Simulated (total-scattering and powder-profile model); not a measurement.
# Pair distribution function of EuTiO₃

EuTiO₃ (space group Pm3̄m, No. 221); a = 3.905 Å. Total scattering of X-rays by this structure would give the G(r) below, computed and cut at Q = 27 Å⁻¹.

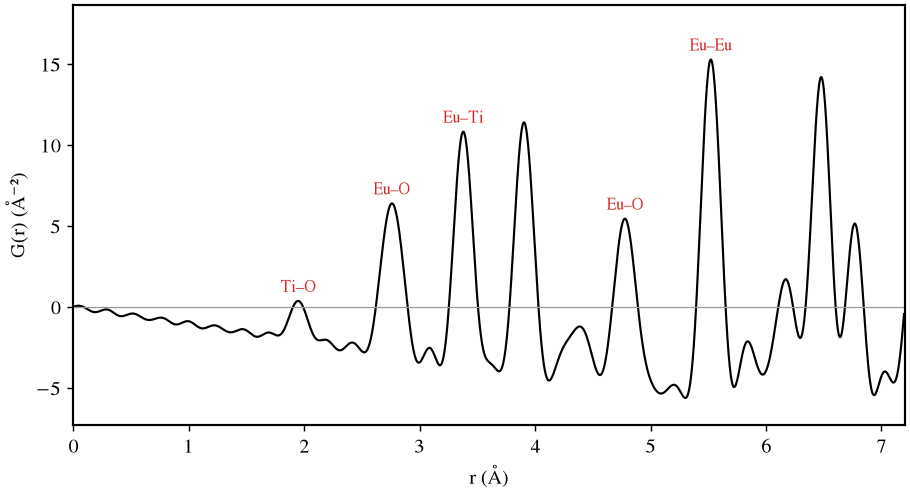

Ti–O pairs make the first peak, at 1.95 Å. In the structure Ti has six O neighbours at 1.95 Å. Next come Eu–O pairs at 2.76 Å and O–O pairs at 2.76 Å. Below the first distance there are no pairs, so G(r) falls along −4πρ₀r, here with ρ₀ = 0.084 atoms/Å³; the ripples on that line and between the peaks come from the cut at Q = 27 Å⁻¹. With X-rays a pair counts by the product of its electrons: Eu–Eu weighs 62 times as much as O–O.

| pair | distance (Å) | neighbours per first atom |
| --- | --- | --- |
| Ti–O | 1.95 | 6 |
| Eu–O | 2.76 | 12 |
| O–O | 2.76 | 8 |
| Eu–Ti | 3.38 | 8 |
| Eu–Eu | 3.90 | 6 |
| O–O | 3.90 | 6 |
| Ti–Ti | 3.90 | 6 |
